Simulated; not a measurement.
# C₂H₁₁AlFNSi: single points with varied inputs

Aim: run C₂H₁₁AlFNSi under a spread of inputs, and see what each costs and gives.

Method: the settings change from run to run; program: unnamed code, Gaussian basis.

1 further run of the same task is left out (it didn't finish). Runs told in other sessions of the task aren't counted.

## Step 1: The geometry

The geometry comes from an earlier relaxation with PBE0-D4 in a triple-zeta def2 set; it is a stationary point, not always the lowest conformer.

SMILES `[CH3][Al-]([CH3])([F])[NH2+][SiH3]`, 17 atoms, charge 0, spin multiplicity 1.

Atoms are counted from 1 here; the program's logs count them from 0.

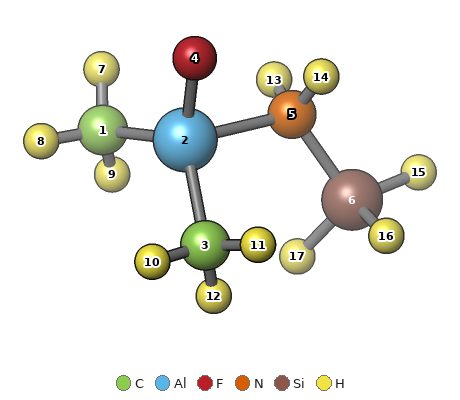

The geometry (carbon green, aluminium blue, fluorine red, nitrogen orange, silicon brown, hydrogen yellow); atoms are numbered from 1 in the order of the file.

As a file:

```mol
C2H11AlFNSi
  3D, bonds by distance, orders not assigned

 17 16  0  0  0  0  0  0  0  0999 V2000
   -0.5773   -0.6156    2.1584 C   0  0
    0.7507   -0.3412    0.7379 Al  0  0
    0.9051   -1.6249   -0.7422 C   0  0
    2.2137    0.3440    1.2258 F   0  0
    0.0734    1.4096   -0.1469 N   0  0
   -0.8590    1.2338   -1.6562 Si  0  0
   -0.6149    0.2157    2.8712 H   0  0
   -0.3542   -1.5139    2.7436 H   0  0
   -1.5891   -0.7527    1.7591 H   0  0
    1.3116   -2.5692   -0.3626 H   0  0
    1.5836   -1.2932   -1.5346 H   0  0
   -0.0539   -1.8744   -1.2100 H   0  0
   -0.4495    1.8851    0.5839 H   0  0
    0.9393    1.9305   -0.2685 H   0  0
   -1.4464    2.5424   -2.0396 H   0  0
    0.0824    0.7671   -2.6934 H   0  0
   -1.9347    0.2567   -1.3858 H   0  0
  1  2  8  0
  2  3  8  0
  2  4  8  0
  2  5  8  0
  5  6  8  0
  1  7  8  0
  1  8  8  0
  1  9  8  0
  3 10  8  0
  3 11  8  0
  3 12  8  0
  5 13  8  0
  5 14  8  0
  6 15  8  0
  6 16  8  0
  6 17  8  0
M  END
```

## Step 2: rPW86-PBE/def2-SVPD

Set apart from the defaults: multiplicity 3, D4 dispersion.

in.yaml

```yaml
crystal:
  periodic: [false, false, false]
  atoms:
    - {symbol: C, position_ang: [-0.577299, -0.615572, 2.158375]}
    - {symbol: Al, position_ang: [0.750689, -0.341202, 0.737911]}
    - {symbol: C, position_ang: [0.905062, -1.624920, -0.742180]}
    - {symbol: F, position_ang: [2.213656, 0.344001, 1.225774]}
    - {symbol: N, position_ang: [0.073382, 1.409589, -0.146890]}
    - {symbol: Si, position_ang: [-0.858953, 1.233793, -1.656200]}
    - {symbol: H, position_ang: [-0.614931, 0.215735, 2.871217]}
    - {symbol: H, position_ang: [-0.354157, -1.513915, 2.743559]}
    - {symbol: H, position_ang: [-1.589094, -0.752724, 1.759062]}
    - {symbol: H, position_ang: [1.311600, -2.569247, -0.362611]}
    - {symbol: H, position_ang: [1.583646, -1.293226, -1.534583]}
    - {symbol: H, position_ang: [-0.053885, -1.874369, -1.209954]}
    - {symbol: H, position_ang: [-0.449456, 1.885098, 0.583893]}
    - {symbol: H, position_ang: [0.939282, 1.930533, -0.268479]}
    - {symbol: H, position_ang: [-1.446398, 2.542351, -2.039602]}
    - {symbol: H, position_ang: [0.082442, 0.767067, -2.693388]}
    - {symbol: H, position_ang: [-1.934687, 0.256706, -1.385805]}
basis:
  gaussian: {orbitals: def2-SVPD}
magnetization: {spin_polarized: true, initial_magnetization: 2}
hamiltonian: {xc: {name: rPW86-PBE}, dispersion: d4}
```

The run is started by

```bash
$ dft run in.yaml --threads 4 --pin off --events-out ev --progress --plain --max-ram 11315MiB
```

Log:

```text
Functional definition: rPW86-PBE
  name "rPW86-PBE"
  cite "Murray, Lee & Langreth, J. Chem. Theory Comput. 5, 2754 (2009) doi:10.1021/ct900365q"
  cite "Perdew, Burke & Ernzerhof, Phys. Rev. Lett. 77, 3865 (1996) doi:10.1103/PhysRevLett.77.3865"
  parent pbe
  exchange = rpw86_x
  correlation = pbe_c
1859 factors; their error is unknown
mean field evaluation 1: about -20924.1800 eV, gradient 7.7e1 eV
mean field evaluation 2: about -20736.2764 eV, gradient 1.8e2 eV
mean field evaluation 4: about -20945.3719 eV, gradient 3.3e1 eV
mean field evaluation 8: about -20952.4928 eV, gradient 4.3e0 eV
mean field evaluation 16: about -20952.5649 eV, gradient 1.6e-1 eV
mean field evaluation 32: about -20952.5650 eV, gradient 1.7e-5 eV
mean field evaluation 64: about -20950.3638 eV, gradient 6.5e0 eV
mean field evaluation 96: about -20951.9772 eV, gradient 2.8e-1 eV
mean field -20952.56501485 eV, -769.9925621370 hartree, gradient 1.7e-5 eV, S^2 2.003868; 6 other end points of the search recorded, 0 dependent functions left out
reference -20952.56520116 eV, -769.9925689840 hartree; 34, 32 occupied and 185, 187 virtual orbitals, 1859 factors
Total energy: -20953.00196194 eV, -770.0086196464 hartree
```

It took 15 s on 4 threads of AMD EPYC 9R45, shared host; peak memory 1.1 GiB.

⟨S²⟩ 2.004.

## Step 3: wB97X-V/aug-cc-pVDZ

Options: density fitting with cc-pVTZ-jkfit, a point charge of 0.50 e beside it.

Edit in.yaml of step 2 so:

```diff
@@ -21,4 +21,3 @@
 basis:
-  gaussian: {orbitals: def2-SVPD}
-magnetization: {spin_polarized: true, initial_magnetization: 2}
-hamiltonian: {xc: {name: rPW86-PBE}, dispersion: d4}
+  gaussian: {orbitals: aug-cc-pVDZ, fitting: {mean_field: cc-pVTZ-jkfit}, point_charges: [{charge: 0.50, position_ang: [5.735, -0.693, 0.737]}]}
+hamiltonian: {xc: {name: wB97X-V}}
```

The command is unchanged.

Log (excerpt; [...] marks lines left out):

```text
Functional definition: wB97X-V
  name "wB97X-V"
  cite "Mardirossian & Head-Gordon, Phys. Chem. Chem. Phys. 16, 9904 (2014) doi:10.1039/C3CP54374A"
  cite "Becke, J. Chem. Phys. 107, 8554 (1997) doi:10.1063/1.475007"
  cite "Vydrov & Van Voorhis, J. Chem. Phys. 133, 244103 (2010) doi:10.1063/1.3521275"
[...]
      + integral(e_c_pw_opposite_spin*poly(b97_u_opposite, cos0, cos1)) + vv10(b, c)
888 factors; integrals over basis functions are off by at most 2.2e-1 eV
888 factors; integrals over basis functions are off by at most 6.9e-3 eV
[...]
mean field -20935.34644369 eV, -769.3597913183 hartree, gradient 4.1e-5 eV, S^2 0.000000; 0 other end points of the search recorded, 0 dependent functions left out
reference -20935.34643893 eV, -769.3597911431 hartree; 33, 33 occupied and 212, 212 virtual orbitals, 888 factors
Total energy: -20935.34643893 eV, -769.3597911431 hartree
```

Wall time 4.7 s (4 threads of AMD EPYC 9R45, shared host); peak memory 1.1 GiB.

## Step 4: RPA/aug-pcseg-2

Options: multiplicity 3, finite nuclei, a point charge of 0.50 e beside it, correlated electrons set to all.

Edit in.yaml of step 3 so:

```diff
@@ -21,3 +21,5 @@
 basis:
-  gaussian: {orbitals: aug-cc-pVDZ, fitting: {mean_field: cc-pVTZ-jkfit}, point_charges: [{charge: 0.50, position_ang: [5.735, -0.693, 0.737]}]}
-hamiltonian: {xc: {name: wB97X-V}}
+  gaussian: {orbitals: aug-pcseg-2, nuclear_model: gaussian, point_charges: [{charge: 0.50, position_ang: [6.145, -0.406, -0.904]}]}
+magnetization: {spin_polarized: true, initial_magnetization: 2}
+hamiltonian: {xc: {name: PBE0}}
+correlation: {method: rpa, electrons: all}
```

Launched as before.

Log (excerpt; [...] marks lines left out):

```text
Functional definition: PBE0
  name "PBE0"
  cite "Adamo & Barone, J. Chem. Phys. 110, 6158 (1999) doi:10.1063/1.478522"
  cite "Perdew, Burke & Ernzerhof, Phys. Rev. Lett. 77, 3865 (1996) doi:10.1103/PhysRevLett.77.3865"
  parent pbe
[...]
3231 factors; integrals over basis functions are off by at most 8.1e-4 eV
[...]
a density is far from that of the atoms, so the factors are made again for it
3297 factors; integrals over basis functions are off by at most 8.0e-4 eV
[...]
mean field -20923.47424433 eV, -768.9234960389 hartree, gradient 7.0e-6 eV, S^2 2.010491; 7 other end points of the search recorded, 0 dependent functions left out
reference -20868.02887368 eV, -766.8859162496 hartree; 34, 32 occupied and 503, 505 virtual orbitals, 3297 factors
Total energy: -20919.01424783 eV, -768.7595941905 hartree
```

Wall time 3.1 min (4 threads of AMD EPYC 9R45, shared host); peak memory 6.4 GiB.

⟨S²⟩ 2.010.

## Step 5: PBE-QIDH/6-31++G**

This run has atoms shaken by 0.03 Å, high accuracy.

in.yaml

```yaml
crystal:
  periodic: [false, false, false]
  atoms:
    - {symbol: C, position_ang: [-0.606020, -0.578405, 2.124786]}
    - {symbol: Al, position_ang: [0.775627, -0.265178, 0.715317]}
    - {symbol: C, position_ang: [0.900017, -1.601319, -0.780893]}
    - {symbol: F, position_ang: [2.223329, 0.329543, 1.237519]}
    - {symbol: N, position_ang: [0.091158, 1.422584, -0.134854]}
    - {symbol: Si, position_ang: [-0.851914, 1.219759, -1.699394]}
    - {symbol: H, position_ang: [-0.578036, 0.210825, 2.878727]}
    - {symbol: H, position_ang: [-0.343871, -1.526632, 2.778052]}
    - {symbol: H, position_ang: [-1.591977, -0.768325, 1.773201]}
    - {symbol: H, position_ang: [1.304463, -2.555902, -0.341020]}
    - {symbol: H, position_ang: [1.587414, -1.318516, -1.549794]}
    - {symbol: H, position_ang: [-0.068981, -1.873048, -1.146219]}
    - {symbol: H, position_ang: [-0.443802, 1.886864, 0.605709]}
    - {symbol: H, position_ang: [0.916891, 1.910745, -0.281262]}
    - {symbol: H, position_ang: [-1.472017, 2.552357, -2.068586]}
    - {symbol: H, position_ang: [0.074080, 0.750964, -2.677249]}
    - {symbol: H, position_ang: [-1.905076, 0.272237, -1.380823]}
basis:
  gaussian: {orbitals: "6-31++G**"}
hamiltonian: {xc: {name: PBE-QIDH}}
accuracy: high
```

The command is unchanged.

Log (excerpt; [...] marks lines left out):

```text
Functional definition: PBE-QIDH
  name "PBE-QIDH"
  cite "Brémond, Sancho-García, Pérez-Jiménez & Adamo, J. Chem. Phys. 141, 031101 (2014) doi:10.1063/1.4890314"
  cite "Perdew, Burke & Ernzerhof, Phys. Rev. Lett. 77, 3865 (1996) doi:10.1103/PhysRevLett.77.3865"
[...]
4119 factors; integrals over basis functions are off by at most 9.6e-9 eV
[...]
mean field -20908.60199592 eV, -768.3769509904 hartree, gradient 2.5e-8 eV, S^2 0.000000; 0 other end points of the search recorded, 0 dependent functions left out
14 core orbitals not correlated: weight in the atoms' cores, before any rotation towards them, 1.000 or more for the frozen orbitals, at most 0.000 for the correlated occupied ones
reference -20908.60199892 eV, -768.3769511008 hartree; 19, 19 occupied and 155, 155 virtual orbitals, 4119 factors
second order -25.44610816 eV of doubles, -0.00000000 eV of singles
Total energy: -20917.08403497 eV, -768.6886601765 hartree
```

Run time: 6 s. Hardware: 4 threads of AMD EPYC 9R45, shared host; peak memory 1.3 GiB.

## Step 6: wB97M-V/x2c-TZVPPall

Options: atoms shaken by 0.15 Å, density fitting with cc-pVTZ-jkfit, finite nuclei, high accuracy.

in.yaml

```yaml
crystal:
  periodic: [false, false, false]
  atoms:
    - {symbol: C, position_ang: [-0.496538, -0.580125, 2.471630]}
    - {symbol: Al, position_ang: [0.491469, -0.383740, 0.071886]}
    - {symbol: C, position_ang: [0.846381, -1.506899, -0.661965]}
    - {symbol: F, position_ang: [2.079833, 0.333638, 1.218071]}
    - {symbol: N, position_ang: [-0.015932, 1.515917, -0.201738]}
    - {symbol: Si, position_ang: [-0.997671, 1.237944, -1.553807]}
    - {symbol: H, position_ang: [-0.578128, 0.327829, 2.880172]}
    - {symbol: H, position_ang: [-0.183340, -1.671932, 3.012857]}
    - {symbol: H, position_ang: [-1.471439, -0.746981, 1.645456]}
    - {symbol: H, position_ang: [1.297345, -2.435422, -0.438137]}
    - {symbol: H, position_ang: [1.456726, -1.092664, -1.211125]}
    - {symbol: H, position_ang: [-0.162827, -2.011970, -0.754300]}
    - {symbol: H, position_ang: [-0.604304, 2.064230, 0.946762]}
    - {symbol: H, position_ang: [1.040034, 1.624713, -0.130048]}
    - {symbol: H, position_ang: [-1.479570, 2.697895, -2.088632]}
    - {symbol: H, position_ang: [0.030345, 0.654496, -2.585761]}
    - {symbol: H, position_ang: [-1.624093, 0.317248, -1.147243]}
basis:
  gaussian: {orbitals: x2c-TZVPPall, fitting: {mean_field: cc-pVTZ-jkfit}, nuclear_model: gaussian}
hamiltonian: {xc: {name: wB97M-V}}
accuracy: high
output: {forces: true}
```

The command is unchanged.

Log:

```text
Functional definition: wB97M-V
  name "wB97M-V"
  cite "Mardirossian & Head-Gordon, J. Chem. Phys. 144, 214110 (2016) doi:10.1063/1.4952647"
  cite "Becke, J. Chem. Phys. 107, 8554 (1997) doi:10.1063/1.475007"
  cite "Vydrov & Van Voorhis, J. Chem. Phys. 133, 244103 (2010) doi:10.1063/1.3521275"
  # Of w^i u^j: cxij and so on, Table III.
  parameter omega = 0.3/bohr
  parameter cx = 0.15
  parameter cx01 = 1.007
  parameter cx10 = 0.259
  parameter css00 = 0.443
  parameter css04 = -1.437
  parameter css10 = -4.535
  parameter css20 = -3.390
  parameter css43 = 4.278
  parameter cos00 = 1.000
  parameter cos10 = 1.358
  parameter cos20 = 2.924
  parameter cos21 = -8.812
  parameter cos60 = -1.390
  parameter cos61 = 9.142
  parameter b = 6.0
  parameter c = 0.01
  gx(w, u) = 1 - cx + cx01*u + cx10*w
  gss(w, u) = css00 + css04*u^4 + css10*w + css20*w^2 + css43*w^4*u^3
  gos(w, u) = cos00 + cos10*w + (cos20 + cos21*u)*w^2 + (cos60 + cos61*u)*w^6
  exchange = spin_sum(e_x_unif_sr(omega)*gx(b97_w, b97_u_x)) + cx*exact_x_sr(omega) + exact_x_lr(omega)
  correlation = spin_sum(e_c_pw_mod_same_spin*gss(b97_w, b97_u_same))
      + integral(e_c_pw_mod_opposite_spin*gos(b97_w_opposite, b97_u_opposite)) + vv10(b, c)
888 factors; integrals over basis functions are off by at most 9.9e-1 eV
888 factors; integrals over basis functions are off by at most 1.4e-7 eV
mean field evaluation 1: about -20940.2030 eV, gradient 8.4e1 eV
mean field evaluation 2: about -20941.5689 eV, gradient 8.2e1 eV
mean field evaluation 4: about -20954.1333 eV, gradient 4.1e0 eV
mean field evaluation 8: about -20954.1876 eV, gradient 1.6e-1 eV
mean field evaluation 16: about -20954.1887 eV, gradient 1.7e-3 eV
mean field evaluation 32: about -20954.1887 eV, gradient 3.3e-8 eV
mean field -20954.18869163 eV, -770.0522311581 hartree, gradient 3.3e-8 eV, S^2 0.000000; 0 other end points of the search recorded, 0 dependent functions left out
the calculation of the forces begins
reference -20954.18869857 eV, -770.0522314131 hartree; 33, 33 occupied and 329, 329 virtual orbitals, 888 factors
Total energy: -20954.18869857 eV, -770.0522314131 hartree
Relativity: scalar
Atom 0 at    -0.496538    -0.580125     2.471630 Å, force    -1.130317    -6.831528    -5.889695 eV/Å
Atom 1 at     0.491469    -0.383740     0.071886 Å, force    -4.916004    23.061714    23.761163 eV/Å
Atom 2 at     0.846381    -1.506899    -0.661965 Å, force     0.091249   -27.424481    -8.792063 eV/Å
Atom 3 at     2.079833     0.333638     1.218071 Å, force    -1.570560    -0.149975    -2.622252 eV/Å
Atom 4 at    -0.015932     1.515917    -0.201738 Å, force     0.556538     1.682118     5.212530 eV/Å
Atom 5 at    -0.997671     1.237944    -1.553807 Å, force     5.712473     9.974411    -6.478015 eV/Å
Atom 6 at    -0.578128     0.327829     2.880172 Å, force    -0.130238     3.011539     2.048975 eV/Å
Atom 7 at    -0.183340    -1.671932     3.012857 Å, force    -1.082028     3.676871    -1.475113 eV/Å
Atom 8 at    -1.471439    -0.746981     1.645456 Å, force     1.728890     0.135794     2.885238 eV/Å
Atom 9 at     1.297345    -2.435422    -0.438137 Å, force     0.955166    -0.532401     0.821089 eV/Å
Atom 10 at     1.456726    -1.092664    -1.211125 Å, force     5.281690     3.423054    -7.663746 eV/Å
Atom 11 at    -0.162827    -2.011970    -0.754300 Å, force     0.754558     1.053291    -1.902857 eV/Å
Atom 12 at    -0.604304     2.064230     0.946762 Å, force     2.647388    -2.583270    -4.494725 eV/Å
Atom 13 at     1.040034     1.624713    -0.130048 Å, force    -1.358582     0.958479     0.257503 eV/Å
Atom 14 at    -1.479570     2.697895    -2.088632 Å, force    -0.016942    -2.195936     0.539962 eV/Å
Atom 15 at     0.030345     0.654496    -2.585761 Å, force    -0.953481     0.500250     0.769155 eV/Å
Atom 16 at    -1.624093     0.317248    -1.147243 Å, force    -6.569799    -7.759928     3.022853 eV/Å
Dipole moment:    -0.802725     0.522920    -1.565212 e Å
```

It took 31 s on 4 threads of AMD EPYC 9R45, shared host; peak memory 2.1 GiB.

Largest force 33.475 eV/Å, dipole 8.81 D.

[end of part 1 of 2]
